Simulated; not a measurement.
# Refractive index and extinction of ZrO₂

ZrO₂ (space group P2₁/c, No. 14), with a = 5.146 Å, b = 5.208 Å, c = 5.315 Å and β = 99.2°. The run used PBEsol, from independent transitions between the bands, on a mesh of 4 × 4 × 4 k-points with the bands interpolated in between, with Gaussian lines of 0.17 eV full width. The curves follow from the dielectric function for the field along x.

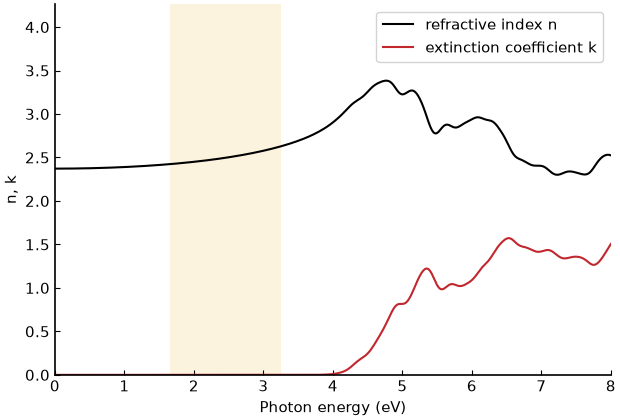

Far below the gap n is 2.37, and at 3 eV it has grown to 2.58. The smallest vertical gap is 3.69 eV. k, which sets how fast the wave dies away, is largest at 6.5 eV (1.57). Visible light is shaded. All of it lies below the calculated gap, so a perfect crystal would be colourless at this level.

Excitons, which would raise the index near the gap, are left out. Local fields are left out too. PBEsol as a rule gives too small a gap, and with it too large a refractive index.

Run time: 88 s on 4 threads of Arm Neoverse V1, shared host (SCF, optical response and bands, PBEsol, ZrO2, 12 atoms, k-mesh 4×4×4, cutoff 420 eV, dense mesh 4×4×4).
